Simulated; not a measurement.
# BHF (doublet): wB97M-V, B2PLYP, RPA-PBE over vertical spin and charge gaps and displaced geometries, cc-pVDZ, part 2 of 2

Gaussian basis; cc-pVDZ, all electrons in the functionals, frozen cores in the correlation of double hybrids and RPA. Earlier steps stand in the parts before.

### 10 B2PLYP, charge 1, singlet

in.yaml reads:

```yaml
crystal:
  periodic: [false, false, false]
  atoms:
    - {symbol: B, position_ang: [0.000000, -0.193343, 0.758138]}
    - {symbol: F, position_ang: [0.000000, 0.073312, -0.515115]}
    - {symbol: H, position_ang: [0.000000, 0.691921, 1.577603]}
basis:
  gaussian: {orbitals: cc-pVDZ}
total_charge: 1
hamiltonian: {xc: {name: B2PLYP}}
correlation: {electrons: outside_noble_gas}
```

The run is started by

```
dft run in.yaml --threads 1 --pin off --events-out ev --progress --plain --max-ram 2393MiB
```

The program printed:

```text
Functional definition: B2PLYP
  name "B2PLYP"
  cite "Grimme, J. Chem. Phys. 124, 034108 (2006) doi:10.1063/1.2148954"
  cite "Becke, Phys. Rev. A 38, 3098 (1988) doi:10.1103/PhysRevA.38.3098"
  cite "Lee, Yang & Parr, Phys. Rev. B 37, 785 (1988) doi:10.1103/PhysRevB.37.785"
  parameter a = 0.53
  parameter c = 0.27
  exchange = (1 - a)*b88_x + a*exact_x
  correlation = (1 - c)*lyp_c + c*(mp2_os + mp2_ss)
303 factors; integrals over basis functions are off by at most 9.0e-4 eV
mean field evaluation 1: about -3384.9797 eV, gradient 7.4e1 eV
mean field evaluation 2: about -3384.9780 eV, gradient 7.4e1 eV
mean field evaluation 4: about -3393.9749 eV, gradient 6.0e0 eV
mean field evaluation 8: about -3394.0754 eV, gradient 5.6e-2 eV
mean field evaluation 16: about -3394.0755 eV, gradient 9.7e-7 eV
mean field -3394.07545420 eV, -124.7299723550 hartree, gradient 9.7e-7 eV, S^2 0.000000; 0 other end points of the search recorded, 0 dependent functions left out
2 core orbitals not correlated: weight in the atoms' cores, before any rotation towards them, 1.000 or more for the frozen orbitals, at most 0.000 for the correlated occupied ones
reference -3394.07554604 eV, -124.7299757300 hartree; 5, 5 occupied and 26, 26 virtual orbitals, 303 factors
second order -8.70772485 eV of doubles, -0.00000000 eV of singles
Total energy: -3396.42663175 eV, -124.8163765363 hartree
```

Wall time 0.51 s (1 thread of Arm Neoverse V1, shared host).

From charge 0, doublet: +9.060 eV.

### 11 B2PLYP, charge 1, triplet

Changes to in.yaml since step 10:

```diff
@@ -9,2 +9,3 @@
 total_charge: 1
+magnetization: {spin_polarized: true, initial_magnetization: 2}
 hamiltonian: {xc: {name: B2PLYP}}
```

Launched as before.

The program printed:

```text
Functional definition: B2PLYP
  name "B2PLYP"
  cite "Grimme, J. Chem. Phys. 124, 034108 (2006) doi:10.1063/1.2148954"
  cite "Becke, Phys. Rev. A 38, 3098 (1988) doi:10.1103/PhysRevA.38.3098"
  cite "Lee, Yang & Parr, Phys. Rev. B 37, 785 (1988) doi:10.1103/PhysRevB.37.785"
  parameter a = 0.53
  parameter c = 0.27
  exchange = (1 - a)*b88_x + a*exact_x
  correlation = (1 - c)*lyp_c + c*(mp2_os + mp2_ss)
303 factors; integrals over basis functions are off by at most 9.0e-4 eV
mean field evaluation 1: about -3378.9401 eV, gradient 5.2e1 eV
mean field evaluation 2: about -3378.9389 eV, gradient 5.2e1 eV
mean field evaluation 4: about -3388.3817 eV, gradient 5.6e0 eV
mean field evaluation 8: about -3388.6308 eV, gradient 3.3e-1 eV
mean field evaluation 16: about -3388.6331 eV, gradient 3.2e-4 eV
mean field evaluation 32: about -3368.1424 eV, gradient 2.0e1 eV
mean field -3388.63311256 eV, -124.5299699886 hartree, gradient 5.5e-6 eV, S^2 2.009962; 2 other end points of the search recorded, 0 dependent functions left out
2 core orbitals not correlated: weight in the atoms' cores, before any rotation towards them, 1.000 or more for the frozen orbitals, at most 0.000 for the correlated occupied ones
reference -3388.63320820 eV, -124.5299735033 hartree; 6, 4 occupied and 25, 27 virtual orbitals, 303 factors
second order -8.08561545 eV of doubles, -0.00000000 eV of singles
Total energy: -3390.81632437 eV, -124.6102015428 hartree
```

Wall time 1.4 s (1 thread of Arm Neoverse V1, shared host).

From the report: ⟨S²⟩ of the determinant 2.010 (pure triplet: 2.00).

From charge 0, doublet: +14.671 eV.

### 12 B2PLYP, displaced geometry v1

in.yaml reads:

```yaml
crystal:
  periodic: [false, false, false]
  atoms:
    - {symbol: B, position_ang: [-0.001028, -0.184803, 0.766772]}
    - {symbol: F, position_ang: [-0.001861, 0.065709, -0.517634]}
    - {symbol: H, position_ang: [0.046103, 0.743628, 1.532471]}
basis:
  gaussian: {orbitals: cc-pVDZ}
magnetization: {spin_polarized: true, initial_magnetization: 1}
hamiltonian: {xc: {name: B2PLYP}}
correlation: {electrons: outside_noble_gas}
```

The command is unchanged.

The program printed:

```text
Functional definition: B2PLYP
  name "B2PLYP"
  cite "Grimme, J. Chem. Phys. 124, 034108 (2006) doi:10.1063/1.2148954"
  cite "Becke, Phys. Rev. A 38, 3098 (1988) doi:10.1103/PhysRevA.38.3098"
  cite "Lee, Yang & Parr, Phys. Rev. B 37, 785 (1988) doi:10.1103/PhysRevB.37.785"
  parameter a = 0.53
  parameter c = 0.27
  exchange = (1 - a)*b88_x + a*exact_x
  correlation = (1 - c)*lyp_c + c*(mp2_os + mp2_ss)
304 factors; integrals over basis functions are off by at most 9.1e-4 eV
mean field evaluation 1: about -3402.3968 eV, gradient 1.5e1 eV
mean field evaluation 2: about -3402.3972 eV, gradient 1.5e1 eV
mean field evaluation 4: about -3403.2315 eV, gradient 1.3e0 eV
mean field evaluation 8: about -3403.2536 eV, gradient 2.3e-2 eV
mean field evaluation 16: about -3403.2536 eV, gradient 7.5e-6 eV
mean field -3403.25363423 eV, -125.0672642498 hartree, gradient 7.5e-6 eV, S^2 0.752116; 0 other end points of the search recorded, 0 dependent functions left out
2 core orbitals not correlated: weight in the atoms' cores, before any rotation towards them, 1.000 or more for the frozen orbitals, at most 0.000 for the correlated occupied ones
reference -3403.25373436 eV, -125.0672679296 hartree; 6, 5 occupied and 25, 26 virtual orbitals, 304 factors
second order -8.27155533 eV of doubles, -0.00000000 eV of singles
Total energy: -3405.48705430 eV, -125.1493409236 hartree
```

Run time: 0.66 s. Hardware: 1 thread of Arm Neoverse V1, shared host.

From the report: ⟨S²⟩ of the determinant 0.752 (pure doublet: 0.75).

From charge 0, doublet: 0.000 eV.

### 13 B2PLYP, displaced geometry v2

in.yaml reads:

```yaml
crystal:
  periodic: [false, false, false]
  atoms:
    - {symbol: B, position_ang: [0.104529, -0.197719, 0.750879]}
    - {symbol: F, position_ang: [-0.060345, 0.077310, -0.510780]}
    - {symbol: H, position_ang: [0.016275, 0.663495, 1.573758]}
basis:
  gaussian: {orbitals: cc-pVDZ}
magnetization: {spin_polarized: true, initial_magnetization: 1}
hamiltonian: {xc: {name: B2PLYP}}
correlation: {electrons: outside_noble_gas}
```

Same command.

The program printed:

```text
Functional definition: B2PLYP
  name "B2PLYP"
  cite "Grimme, J. Chem. Phys. 124, 034108 (2006) doi:10.1063/1.2148954"
  cite "Becke, Phys. Rev. A 38, 3098 (1988) doi:10.1103/PhysRevA.38.3098"
  cite "Lee, Yang & Parr, Phys. Rev. B 37, 785 (1988) doi:10.1103/PhysRevB.37.785"
  parameter a = 0.53
  parameter c = 0.27
  exchange = (1 - a)*b88_x + a*exact_x
  correlation = (1 - c)*lyp_c + c*(mp2_os + mp2_ss)
304 factors; integrals over basis functions are off by at most 8.9e-4 eV
mean field evaluation 1: about -3402.4163 eV, gradient 1.4e1 eV
mean field evaluation 2: about -3402.4167 eV, gradient 1.4e1 eV
mean field evaluation 4: about -3403.2320 eV, gradient 1.3e0 eV
mean field evaluation 8: about -3403.2534 eV, gradient 2.4e-2 eV
mean field evaluation 16: about -3403.2534 eV, gradient 7.5e-6 eV
mean field -3403.25339836 eV, -125.0672555816 hartree, gradient 7.5e-6 eV, S^2 0.752029; 0 other end points of the search recorded, 0 dependent functions left out
2 core orbitals not correlated: weight in the atoms' cores, before any rotation towards them, 1.000 or more for the frozen orbitals, at most 0.000 for the correlated occupied ones
reference -3403.25349869 eV, -125.0672592687 hartree; 6, 5 occupied and 25, 26 virtual orbitals, 304 factors
second order -8.25826560 eV of doubles, -0.00000000 eV of singles
Total energy: -3405.48323040 eV, -125.1492003978 hartree
```

Wall time 0.66 s (1 thread of Arm Neoverse V1, shared host).

From the report: ⟨S²⟩ of the determinant 0.752 (pure doublet: 0.75).

From charge 0, doublet: +0.004 eV.

### 14 RPA-PBE, charge 0, doublet

in.yaml reads:

```yaml
crystal:
  periodic: [false, false, false]
  atoms:
    - {symbol: B, position_ang: [0.000000, -0.193343, 0.758138]}
    - {symbol: F, position_ang: [0.000000, 0.073312, -0.515115]}
    - {symbol: H, position_ang: [0.000000, 0.691921, 1.577603]}
basis:
  gaussian: {orbitals: cc-pVDZ}
magnetization: {spin_polarized: true, initial_magnetization: 1}
hamiltonian: {xc: {name: PBE}}
correlation: {method: rpa, electrons: outside_noble_gas}
```

Launched as before.

The program printed:

```text
Functional definition: PBE
  name "PBE"
  cite "Perdew, Burke & Ernzerhof, Phys. Rev. Lett. 77, 3865 (1996) doi:10.1103/PhysRevLett.77.3865"
  parent pbe
  parameter kappa = 0.804
  parameter beta = 0.06672455060314922
  exchange = pbe_x(kappa = kappa, mu = beta*pi^2/3)
  correlation = pbe_c(beta = beta)
304 factors; integrals over basis functions are off by at most 9.0e-4 eV
mean field evaluation 1: about -3403.6588 eV, gradient 1.4e1 eV
mean field evaluation 2: about -3403.6573 eV, gradient 1.4e1 eV
mean field evaluation 4: about -3404.3040 eV, gradient 5.0e0 eV
mean field evaluation 8: about -3404.4114 eV, gradient 2.0e-2 eV
mean field evaluation 16: about -3404.4114 eV, gradient 3.8e-6 eV
mean field -3404.41140564 eV, -125.1098115643 hartree, gradient 3.8e-6 eV, S^2 0.751492; 0 other end points of the search recorded, 0 dependent functions left out
2 core orbitals not correlated: weight in the atoms' cores, before any rotation towards them, 1.000 or more for the frozen orbitals, at most 0.000 for the correlated occupied ones
reference -3392.34393164 eV, -124.6663400746 hartree; 6, 5 occupied and 25, 26 virtual orbitals, 304 factors
Total energy: -3403.33491222 eV, -125.0702511607 hartree
```

Run time: 0.66 s. Hardware: 1 thread of Arm Neoverse V1, shared host.

From the report: ⟨S²⟩ of the determinant 0.751 (pure doublet: 0.75).

### 15 RPA-PBE, charge 0, quartet

Changes to in.yaml since step 14:

```diff
@@ -8,3 +8,3 @@
   gaussian: {orbitals: cc-pVDZ}
-magnetization: {spin_polarized: true, initial_magnetization: 1}
+magnetization: {spin_polarized: true, initial_magnetization: 3}
 hamiltonian: {xc: {name: PBE}}
```

The command is unchanged.

The program printed:

```text
Functional definition: PBE
  name "PBE"
  cite "Perdew, Burke & Ernzerhof, Phys. Rev. Lett. 77, 3865 (1996) doi:10.1103/PhysRevLett.77.3865"
  parent pbe
  parameter kappa = 0.804
  parameter beta = 0.06672455060314922
  exchange = pbe_x(kappa = kappa, mu = beta*pi^2/3)
  correlation = pbe_c(beta = beta)
304 factors; integrals over basis functions are off by at most 9.0e-4 eV
mean field evaluation 1: about -3394.7258 eV, gradient 1.7e1 eV
mean field evaluation 2: about -3394.7243 eV, gradient 1.7e1 eV
mean field evaluation 4: about -3395.9298 eV, gradient 1.6e1 eV
mean field evaluation 8: about -3397.4279 eV, gradient 3.9e-1 eV
mean field evaluation 16: about -3397.4285 eV, gradient 5.8e-5 eV
mean field evaluation 32: about -3397.1400 eV, gradient 4.0e0 eV
mean field -3397.42851531 eV, -124.8531950780 hartree, gradient 3.3e-6 eV, S^2 3.751995; 4 other end points of the search recorded, 0 dependent functions left out
2 core orbitals not correlated: weight in the atoms' cores, before any rotation towards them, 1.000 or more for the frozen orbitals, at most 0.000 for the correlated occupied ones
reference -3385.17569512 eV, -124.4029122412 hartree; 7, 4 occupied and 24, 27 virtual orbitals, 304 factors
Total energy: -3396.08534398 eV, -124.8038344420 hartree
```

Run time: 1.6 s. Hardware: 1 thread of Arm Neoverse V1, shared host.

From the report: ⟨S²⟩ of the determinant 3.752 (pure quartet: 3.75).

From charge 0, doublet: +7.250 eV.

### 16 RPA-PBE, charge 1, singlet

Changes to in.yaml since step 15:

```diff
@@ -8,3 +8,3 @@
   gaussian: {orbitals: cc-pVDZ}
-magnetization: {spin_polarized: true, initial_magnetization: 3}
+total_charge: 1
 hamiltonian: {xc: {name: PBE}}
```

The command is unchanged.

The program printed:

```text
Functional definition: PBE
  name "PBE"
  cite "Perdew, Burke & Ernzerhof, Phys. Rev. Lett. 77, 3865 (1996) doi:10.1103/PhysRevLett.77.3865"
  parent pbe
  parameter kappa = 0.804
  parameter beta = 0.06672455060314922
  exchange = pbe_x(kappa = kappa, mu = beta*pi^2/3)
  correlation = pbe_c(beta = beta)
303 factors; integrals over basis functions are off by at most 9.0e-4 eV
mean field evaluation 1: about -3381.7982 eV, gradient 9.0e1 eV
mean field evaluation 2: about -3381.7916 eV, gradient 9.0e1 eV
mean field evaluation 4: about -3393.4525 eV, gradient 2.5e1 eV
mean field evaluation 8: about -3395.3164 eV, gradient 3.4e-1 eV
mean field evaluation 16: about -3395.3169 eV, gradient 8.2e-6 eV
mean field evaluation 32: about -3281.8730 eV, gradient 8.7e1 eV
mean field -3395.31690285 eV, -124.7755947514 hartree, gradient 8.2e-6 eV, S^2 0.000000; 0 other end points of the search recorded, 0 dependent functions left out
2 core orbitals not correlated: weight in the atoms' cores, before any rotation towards them, 1.000 or more for the frozen orbitals, at most 0.000 for the correlated occupied ones
reference -3383.18542379 eV, -124.3297711188 hartree; 5, 5 occupied and 26, 26 virtual orbitals, 303 factors
Total energy: -3394.30171328 eV, -124.7382872227 hartree
```

It took 0.54 s on 1 thread of Arm Neoverse V1, shared host.

From charge 0, doublet: +9.033 eV.

### 17 RPA-PBE, charge 1, triplet

Changes to in.yaml since step 16:

```diff
@@ -9,2 +9,3 @@
 total_charge: 1
+magnetization: {spin_polarized: true, initial_magnetization: 2}
 hamiltonian: {xc: {name: PBE}}
```

The command is unchanged.

The program printed:

```text
Functional definition: PBE
  name "PBE"
  cite "Perdew, Burke & Ernzerhof, Phys. Rev. Lett. 77, 3865 (1996) doi:10.1103/PhysRevLett.77.3865"
  parent pbe
  parameter kappa = 0.804
  parameter beta = 0.06672455060314922
  exchange = pbe_x(kappa = kappa, mu = beta*pi^2/3)
  correlation = pbe_c(beta = beta)
303 factors; integrals over basis functions are off by at most 9.0e-4 eV
mean field evaluation 1: about -3375.6505 eV, gradient 6.5e1 eV
mean field evaluation 2: about -3375.6440 eV, gradient 6.5e1 eV
mean field evaluation 4: about -3388.6988 eV, gradient 1.2e1 eV
mean field evaluation 8: about -3390.0303 eV, gradient 8.2e-1 eV
mean field evaluation 16: about -3390.0291 eV, gradient 2.5e-5 eV
mean field evaluation 32: about -3386.9971 eV, gradient 7.3e-1 eV
mean field evaluation 64: about -3324.8002 eV, gradient 4.5e1 eV
mean field -3390.02907732 eV, -124.5812707473 hartree, gradient 7.8e-6 eV, S^2 2.002911; 3 other end points of the search recorded, 0 dependent functions left out
2 core orbitals not correlated: weight in the atoms' cores, before any rotation towards them, 1.000 or more for the frozen orbitals, at most 0.000 for the correlated occupied ones
reference -3377.93232440 eV, -124.1367232768 hartree; 6, 4 occupied and 25, 27 virtual orbitals, 303 factors
Total energy: -3388.90315783 eV, -124.5398939693 hartree
```

Run time: 1.6 s. Hardware: 1 thread of Arm Neoverse V1, shared host.

From the report: ⟨S²⟩ of the determinant 2.003 (pure triplet: 2.00).

From charge 0, doublet: +14.432 eV.

### 18 RPA-PBE, displaced geometry v1

in.yaml reads:

```yaml
crystal:
  periodic: [false, false, false]
  atoms:
    - {symbol: B, position_ang: [-0.001028, -0.184803, 0.766772]}
    - {symbol: F, position_ang: [-0.001861, 0.065709, -0.517634]}
    - {symbol: H, position_ang: [0.046103, 0.743628, 1.532471]}
basis:
  gaussian: {orbitals: cc-pVDZ}
magnetization: {spin_polarized: true, initial_magnetization: 1}
hamiltonian: {xc: {name: PBE}}
correlation: {method: rpa, electrons: outside_noble_gas}
```

Same command.

The program printed:

```text
Functional definition: PBE
  name "PBE"
  cite "Perdew, Burke & Ernzerhof, Phys. Rev. Lett. 77, 3865 (1996) doi:10.1103/PhysRevLett.77.3865"
  parent pbe
  parameter kappa = 0.804
  parameter beta = 0.06672455060314922
  exchange = pbe_x(kappa = kappa, mu = beta*pi^2/3)
  correlation = pbe_c(beta = beta)
304 factors; integrals over basis functions are off by at most 9.1e-4 eV
mean field evaluation 1: about -3403.6600 eV, gradient 1.4e1 eV
mean field evaluation 2: about -3403.6582 eV, gradient 1.4e1 eV
mean field evaluation 4: about -3404.3053 eV, gradient 5.0e0 eV
mean field evaluation 8: about -3404.4143 eV, gradient 2.2e-2 eV
mean field evaluation 16: about -3404.4143 eV, gradient 4.1e-6 eV
mean field -3404.41427565 eV, -125.1099170354 hartree, gradient 4.1e-6 eV, S^2 0.751521; 0 other end points of the search recorded, 0 dependent functions left out
2 core orbitals not correlated: weight in the atoms' cores, before any rotation towards them, 1.000 or more for the frozen orbitals, at most 0.000 for the correlated occupied ones
reference -3392.33551491 eV, -124.6660307652 hartree; 6, 5 occupied and 25, 26 virtual orbitals, 304 factors
Total energy: -3403.33943954 eV, -125.0704175367 hartree
```

It took 0.67 s on 1 thread of Arm Neoverse V1, shared host.

From the report: ⟨S²⟩ of the determinant 0.752 (pure doublet: 0.75).

From charge 0, doublet: -0.005 eV.

### 19 RPA-PBE, displaced geometry v2

in.yaml reads:

```yaml
crystal:
  periodic: [false, false, false]
  atoms:
    - {symbol: B, position_ang: [0.104529, -0.197719, 0.750879]}
    - {symbol: F, position_ang: [-0.060345, 0.077310, -0.510780]}
    - {symbol: H, position_ang: [0.016275, 0.663495, 1.573758]}
basis:
  gaussian: {orbitals: cc-pVDZ}
magnetization: {spin_polarized: true, initial_magnetization: 1}
hamiltonian: {xc: {name: PBE}}
correlation: {method: rpa, electrons: outside_noble_gas}
```

The command is unchanged.

The program printed:

```text
Functional definition: PBE
  name "PBE"
  cite "Perdew, Burke & Ernzerhof, Phys. Rev. Lett. 77, 3865 (1996) doi:10.1103/PhysRevLett.77.3865"
  parent pbe
  parameter kappa = 0.804
  parameter beta = 0.06672455060314922
  exchange = pbe_x(kappa = kappa, mu = beta*pi^2/3)
  correlation = pbe_c(beta = beta)
304 factors; integrals over basis functions are off by at most 8.9e-4 eV
mean field evaluation 1: about -3403.6455 eV, gradient 1.4e1 eV
mean field evaluation 2: about -3403.6439 eV, gradient 1.4e1 eV
mean field evaluation 4: about -3404.2949 eV, gradient 5.0e0 eV
mean field evaluation 8: about -3404.4045 eV, gradient 2.0e-2 eV
mean field evaluation 16: about -3404.4045 eV, gradient 3.8e-6 eV
mean field -3404.40445461 eV, -125.1095561186 hartree, gradient 3.8e-6 eV, S^2 0.751480; 0 other end points of the search recorded, 0 dependent functions left out
2 core orbitals not correlated: weight in the atoms' cores, before any rotation towards them, 1.000 or more for the frozen orbitals, at most 0.000 for the correlated occupied ones
reference -3392.34288909 eV, -124.6663017616 hartree; 6, 5 occupied and 25, 26 virtual orbitals, 304 factors
Total energy: -3403.32797816 eV, -125.0699963388 hartree
```

Wall time 0.66 s (1 thread of Arm Neoverse V1, shared host).

From the report: ⟨S²⟩ of the determinant 0.751 (pure doublet: 0.75).

From charge 0, doublet: +0.007 eV.

### 20 Against the wave-function levels

The yardstick is UCCSDT(Q), where the cluster series has nearly closed. It comes from earlier runs at the same points. Energies in eV, counted from charge 0, doublet; blanks weren't run or aren't comparable.

| level | doublet to quartet | ionisation to the singlet cation | ionisation to the triplet cation | displacement v1 | displacement v2 |
| --- | --- | --- | --- | --- | --- |
| UCCSDT(Q) | 7.395 | 8.897 | 14.613 | -0.002 | 0.005 |
| wB97M-V | 7.600 | 8.952 | 14.866 | -0.001 | 0.004 |
| B2PLYP | 7.464 | 9.060 | 14.671 | 0.000 | 0.004 |
| RPA-PBE | 7.250 | 9.033 | 14.432 | -0.005 | 0.007 |

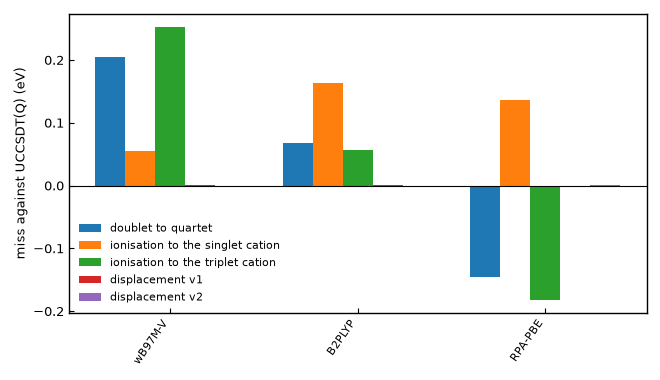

Misses of the gaps against UCCSDT(Q).

Largest miss and mean time a point (UCCSDT(Q) took 14 s a point; shared hosts):

| level | largest miss (eV) | where | time a point |
| --- | --- | --- | --- |
| wB97M-V | +0.252 | ionisation to the triplet cation | 2.4 s |
| B2PLYP | +0.163 | ionisation to the singlet cation | 0.77 s |
| RPA-PBE | -0.181 | ionisation to the triplet cation | 0.96 s |

### 21 Results

The summary covers parts 1 to 2.

| quantity | value |
| --- | --- |
| doublet to quartet, UCCSDT(Q) | 7.395 eV |
| ionisation to the singlet cation, UCCSDT(Q) | 8.897 eV |
| ionisation to the triplet cation, UCCSDT(Q) | 14.613 eV |
| displacement v1, UCCSDT(Q) | -0.002 eV |
| displacement v2, UCCSDT(Q) | 0.005 eV |
| largest miss, wB97M-V | +0.252 eV (ionisation to the triplet cation) |
| largest miss, B2PLYP | +0.163 eV (ionisation to the singlet cation) |
| largest miss, RPA-PBE | -0.181 eV (ionisation to the triplet cation) |

In words: Of the functionals, B2PLYP keep the smallest largest miss at the points compared (at most 0.163 eV) and wB97M-V strays most (0.252 eV, at ionisation to the triplet cation). Functionals and the yardstick converge differently with the basis, so part of each miss in cc-pVDZ is the basis.
